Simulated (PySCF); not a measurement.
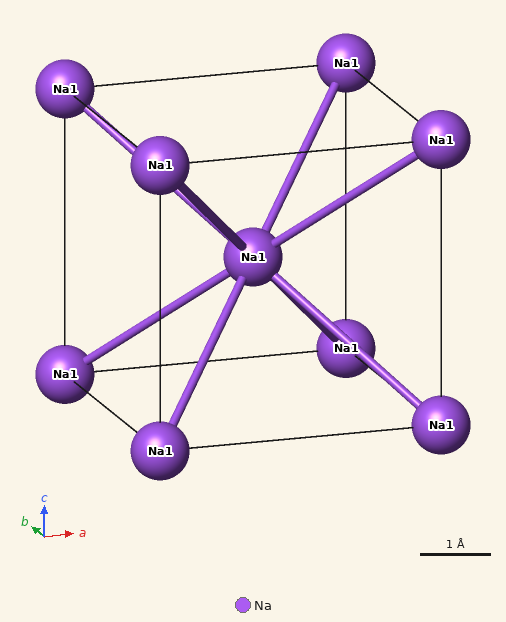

Fig. 1: The structure (ball-and-stick view of the cell 2 times as large as that of the calculation, set on its symmetry axes, seen slightly off an axis; atoms are numbered from 1 in the order of the input). Near neighbours in the crystal (not all of them lie inside the picture): Na has 8 Na at 3.71 Å.

Charges calculation of Na

Na (Im-3m, 1 atom in the cell), computed with Kohn-Sham DFT of a periodic cell in Gaussian orbitals, PBE, DZVP-MOLOPT-HYB/GTH-HYB (UZH), no spin polarisation (PySCF 2.14.0).

The structure derives from an entry of the Crystallography Open Database.

The input
```python
import json
import numpy as np
from pyscf.pbc import gto, scf, dft, df

cell = gto.Cell()
cell.basis = 'DZVP-MOLOPT-HYB-GTH-q9'
cell.pseudo = 'GTH-HYB-q9'
cell.fromfile('POSCAR', format='poscar')
cell.ke_cutoff = 400  # hartree
cell.exp_to_discard = 0.02
cell.precision = 1e-08
cell.max_memory = 5040  # MB
cell.verbose = 4
cell.build()

res = {}
kpts = cell.make_kpts([4, 4, 4])
mf = dft.KRKS(cell, kpts, xc='pbe')
mf = mf.density_fit()
mf.with_df._cderi = 'cderi.h5'  # three-centre integrals saved by an earlier run on this cell, basis and mesh
mf = mf.smearing(sigma=0.00183747, method='fermi')  # hartree
mf.conv_tol = 1e-07
mf.max_cycle = 60

mf.kernel()
res.update(converged=bool(mf.converged), e_tot=mf.e_tot, nelec=cell.nelectron, nao=cell.nao, mesh=list(map(int, cell.mesh)), a=cell.lattice_vectors().tolist(), coords=cell.atom_coords().tolist(),
           mo_energy=[np.real(x).tolist() for x in mf.mo_energy], mo_occ=[np.real(x).tolist() for x in mf.mo_occ])
res.update(e_free=mf.e_free, e_zero=mf.e_zero)
res.update(kpts=cell.get_scaled_kpts(kpts).tolist())
res['parts'] = {k: float(np.real(v)) for k, v in mf.scf_summary.items() if np.isscalar(v)}
json.dump(res, open('results.json', 'w'))
if not mf.converged:
    raise SystemExit('SCF not converged')

print('levels (eV)')
for i, kp in enumerate(res['kpts'][:40]):
    print('k %7.4f %7.4f %7.4f  ' % tuple(kp), ' '.join('%.3f' % (x * 27.211386) for x in res['mo_energy'][i][:10]))

# Mulliken populations
dm, s = np.asarray(mf.make_rdm1()), np.asarray(mf.get_ovlp())
sites = cell.aoslice_by_atom()[:, 2:]
tot = np.einsum('kij,kji->i', dm, s).real / len(kpts)
res['mulliken'] = [cell.atom_charge(i) - tot[a0:a1].sum() for i, (a0, a1) in enumerate(sites)]
print('Mulliken charges', np.round(res['mulliken'], 5))
res['meta_lowdin'] = mf.mulliken_meta()[1].tolist()
res['done'] = True
json.dump(res, open('results.json', 'w'))
```

File POSCAR
```
Na
1.0
   -2.1410000000      2.1410000000      2.1410000000
    2.1410000000     -2.1410000000      2.1410000000
    2.1410000000      2.1410000000     -2.1410000000
Na
1
Direct
    0.0000000000      0.0000000000      0.0000000000
```

Hardware: 4 threads of Intel Xeon @ 2.50GHz (Skylake/Cascade Lake), 189 GiB of memory available, shared host.

Launched with:
```bash
OMP_NUM_THREADS=4 python -u run.py > log
```

What the program printed
```
UserWarning: Electron number 9 and spin 0 are not consistent in cell

  warnings.warn('Electron number %d and spin %d are not consistent '
Discarded 0 diffused primitive functions, 0 contracted functions

******** <class 'pyscf.pbc.scf.smearing.SmearingKRKS'> ********
method = SmearingKRKS
initial guess = minao
damping factor = 0
level_shift factor = 0
DIIS = <class 'pyscf.scf.diis.CDIIS'>
diis_start_cycle = 1
diis_space = 8
diis_damp = 0
SCF conv_tol = 1e-07
SCF conv_tol_grad = None
SCF max_cycles = 60
direct_scf = True
direct_scf_tol = 1e-13

******** PBC SCF flags ********
N kpts = 64
Exchange divergence treatment (exxdiv) = ewald
    madelung (= occupied orbital energy shift) = 0.11243574303466473
    Total energy shift due to Ewald probe charge = -1/2 * Nelec*madelung = -0.505960843656
Smearing method = fermi
DF object = <pyscf.pbc.df.df.GDF object>
XC functionals = pbe
small_rho_cutoff = 0
radial grids:
    Treutler-Ahlrichs [JCP 102, 346 (1995); DOI:10.1063/1.469408] (M4) radial grids

becke partition: Becke, JCP 88, 2547 (1988); DOI:10.1063/1.454033
pruning grids: <function nwchem_prune>
grids dens level: 3
symmetrized grids: False
atomic radii adjust function: <function treutler_atomic_radii_adjust>
Set gradient conv threshold to 0.000316228

******** <class 'pyscf.pbc.df.rsdf_builder._RSNucBuilder'> ********
mesh = [11 11 11] (1331 PWs)
ke_cutoff = 10.04887459236907
omega = 0.41208273380047156
exclude_d_aux = False
exclude_dd_block = True
j2c_eig_always = False
has_long_range = True
tot grids = 17298
cell vol = 264.915027  sum(weights) = 264.919769
nelec by numeric integration = 9.000004488271793
init E= -47.6617800868103
    sigma = 0.00183747  Optimized mu = 0.0385288781509  entropy = 0.517253342912
nelec by numeric integration = 9.000013213904603
    Total E(T) = -48.0129639576121  Free energy = -48.0139143951121  E0 = -48.0134391763621
cycle= 1 E= -48.0129639576121  delta_E= -0.351  |g|=  1.5  |ddm|= 13.7
    sigma = 0.00183747  Optimized mu = 0.051203178817  entropy = 0.517253419511
nelec by numeric integration = 9.000017284023414
    Total E(T) = -48.0404665701141  Free energy = -48.0414170077548  E0 = -48.0409417889344
cycle= 2 E= -48.0404665701141  delta_E= -0.0275  |g|= 0.728  |ddm|= 11.9
    sigma = 0.00183747  Optimized mu = 0.0475339372365  entropy = 0.517253532971
nelec by numeric integration = 9.000016608331155
    Total E(T) = -48.0478705777888  Free energy = -48.048821015638  E0 = -48.0483457967134
cycle= 3 E= -48.0478705777888  delta_E= -0.0074  |g|= 0.00671  |ddm|=  3.7
    sigma = 0.00183747  Optimized mu = 0.047585482827  entropy = 0.51725353687
nelec by numeric integration = 9.000016644691101
    Total E(T) = -48.0478712309463  Free energy = -48.0488216688027  E0 = -48.0483464498745
cycle= 4 E= -48.0478712309463  delta_E= -6.53e-07  |g|= 0.000142  |ddm|= 0.0362
    sigma = 0.00183747  Optimized mu = 0.0475793696795  entropy = 0.517253536872
nelec by numeric integration = 9.000016644462065
    Total E(T) = -48.0478712312446  Free energy = -48.048821669101  E0 = -48.0483464501728
cycle= 5 E= -48.0478712312446  delta_E= -2.98e-10  |g|= 3.13e-07  |ddm|= 0.000712
    sigma = 0.00183747  Optimized mu = 0.0475793439202  entropy = 0.517253536872
```

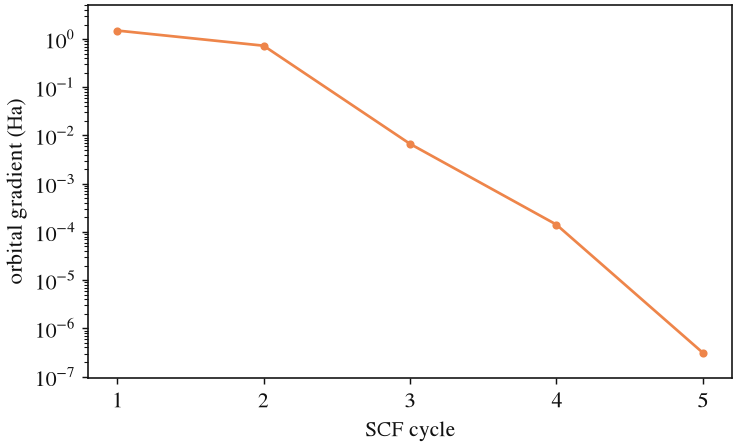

Fig. 2: Convergence of the self-consistent field: orbital gradient against the SCF cycle. The residual falls at every step.

```
nelec by numeric integration = 9.00001664445871
    Total E(T) = -48.0478712312446  Free energy = -48.048821669101  E0 = -48.0483464501728
Extra cycle  E= -48.0478712312446  delta_E=    0  |g|= 1.03e-07  |ddm|= 2.07e-06
converged SCF energy = -48.0478712312446
levels (eV)
k  0.0000  0.0000  0.0000   -51.517 -23.639 -23.639 -23.639 -1.794 15.069 15.069 15.069 31.189
k  0.0000 -0.0000  0.2500   -51.516 -23.654 -23.644 -23.639 -0.751 10.327 12.609 14.145 24.339
k  0.0000 -0.0000  0.5000   -51.516 -23.668 -23.649 -23.639 2.099 2.615 11.017 13.146 19.205
k  0.0000 -0.0000  0.7500   -51.516 -23.654 -23.644 -23.639 -0.751 10.327 12.609 14.145 24.339
k  0.0000  0.2500 -0.0000   -51.516 -23.654 -23.644 -23.639 -0.751 10.327 12.609 14.145 24.339
k  0.0000  0.2500  0.2500   -51.516 -23.663 -23.651 -23.642 1.286 5.802 6.777 11.823 21.609
k  0.0000  0.2500  0.5000   -51.516 -23.663 -23.651 -23.642 1.286 5.802 6.777 11.823 21.609
k  0.0000  0.2500  0.7500   -51.516 -23.654 -23.644 -23.639 -0.751 10.327 12.609 14.145 24.339
k  0.0000  0.5000 -0.0000   -51.516 -23.668 -23.649 -23.639 2.099 2.615 11.017 13.146 19.205
k  0.0000  0.5000  0.2500   -51.516 -23.663 -23.651 -23.642 1.286 5.802 6.777 11.823 21.609
k  0.0000  0.5000  0.5000   -51.516 -23.668 -23.649 -23.639 2.099 2.615 11.017 13.146 19.205
k  0.0000  0.5000  0.7500   -51.516 -23.663 -23.651 -23.642 1.286 5.802 6.777 11.823 21.609
k  0.0000  0.7500 -0.0000   -51.516 -23.654 -23.644 -23.639 -0.751 10.327 12.609 14.145 24.339
k  0.0000  0.7500  0.2500   -51.516 -23.654 -23.644 -23.639 -0.751 10.327 12.609 14.145 24.339
k  0.0000  0.7500  0.5000   -51.516 -23.663 -23.651 -23.642 1.286 5.802 6.777 11.823 21.609
k  0.0000  0.7500  0.7500   -51.516 -23.663 -23.651 -23.642 1.286 5.802 6.777 11.823 21.609
k  0.2500  0.0000 -0.0000   -51.516 -23.654 -23.644 -23.639 -0.751 10.327 12.609 14.145 24.339
k  0.2500 -0.0000  0.2500   -51.516 -23.663 -23.651 -23.642 1.286 5.802 6.777 11.823 21.609
k  0.2500 -0.0000  0.5000   -51.516 -23.663 -23.651 -23.642 1.286 5.802 6.777 11.823 21.609
k  0.2500 -0.0000  0.7500   -51.516 -23.654 -23.644 -23.639 -0.751 10.327 12.609 14.145 24.339
k  0.2500  0.2500 -0.0000   -51.516 -23.663 -23.651 -23.642 1.286 5.802 6.777 11.823 21.609
k  0.2500  0.2500  0.2500   -51.516 -23.653 -23.653 -23.653 4.372 4.372 4.372 6.048 31.480
k  0.2500  0.2500  0.5000   -51.516 -23.663 -23.651 -23.642 1.286 5.802 6.777 11.823 21.609
k  0.2500  0.2500  0.7500   -51.516 -23.654 -23.650 -23.650 0.274 9.451 9.451 15.502 23.021
k  0.2500  0.5000 -0.0000   -51.516 -23.663 -23.651 -23.642 1.286 5.802 6.777 11.823 21.609
k  0.2500  0.5000  0.2500   -51.516 -23.663 -23.651 -23.642 1.286 5.802 6.777 11.823 21.609
k  0.2500  0.5000  0.5000   -51.515 -23.664 -23.655 -23.650 3.190 3.788 7.829 14.169 20.687
k  0.2500  0.5000  0.7500   -51.515 -23.664 -23.655 -23.650 3.189 3.788 7.829 14.169 20.688
k  0.2500  0.7500 -0.0000   -51.516 -23.654 -23.644 -23.639 -0.751 10.327 12.609 14.145 24.339
k  0.2500  0.7500  0.2500   -51.516 -23.654 -23.650 -23.650 0.274 9.451 9.451 15.502 23.021
k  0.2500  0.7500  0.5000   -51.515 -23.664 -23.655 -23.650 3.189 3.788 7.829 14.169 20.688
k  0.2500  0.7500  0.7500   -51.516 -23.654 -23.650 -23.650 0.274 9.451 9.451 15.502 23.021
k  0.5000  0.0000 -0.0000   -51.516 -23.668 -23.649 -23.639 2.099 2.615 11.017 13.146 19.205
k  0.5000  0.0000  0.2500   -51.516 -23.663 -23.651 -23.642 1.286 5.802 6.777 11.823 21.609
k  0.5000 -0.0000  0.5000   -51.516 -23.668 -23.649 -23.639 2.099 2.615 11.017 13.146 19.205
k  0.5000 -0.0000  0.7500   -51.516 -23.663 -23.651 -23.642 1.286 5.802 6.777 11.823 21.609
k  0.5000  0.2500 -0.0000   -51.516 -23.663 -23.651 -23.642 1.286 5.802 6.777 11.823 21.609
k  0.5000  0.2500  0.2500   -51.516 -23.663 -23.651 -23.642 1.286 5.802 6.777 11.823 21.609
k  0.5000  0.2500  0.5000   -51.515 -23.664 -23.655 -23.650 3.190 3.788 7.829 14.169 20.687
k  0.5000  0.2500  0.7500   -51.515 -23.664 -23.655 -23.650 3.189 3.788 7.829 14.169 20.688
Mulliken charges [-0.]
 ** Mulliken pop on meta-lowdin orthogonal AOs **
 ** Mulliken pop  **
pop of  0 Na 2s           1.94411
pop of  0 Na 3s           0.97451
pop of  0 Na 4s           0.03086
pop of  0 Na 2px          1.98929
pop of  0 Na 2py          1.98929
pop of  0 Na 2pz          1.98929
pop of  0 Na 3px          0.02755
pop of  0 Na 3py          0.02755
pop of  0 Na 3pz          0.02755
 ** Mulliken atomic charges  **
charge of    0Na =     -0.00000
```

Summary

```csv
quantity,value
outcome,converged
space group (tolerance 0.01 Å),Im-3m (229)
electrons treated,9
free energy,−1307.4750 eV
total energy,−1307.4492 eV
Fermi energy,1.295 eV
gap on the k-point mesh,none (metallic)
wall time,66 s (CPU time 2.3 min)
peak memory,0.73 GiB
```

Remarks

Points of doubt noted for this run: coarse mesh. The k-point mesh is coarse for a cell of this size, so the results may not be converged.
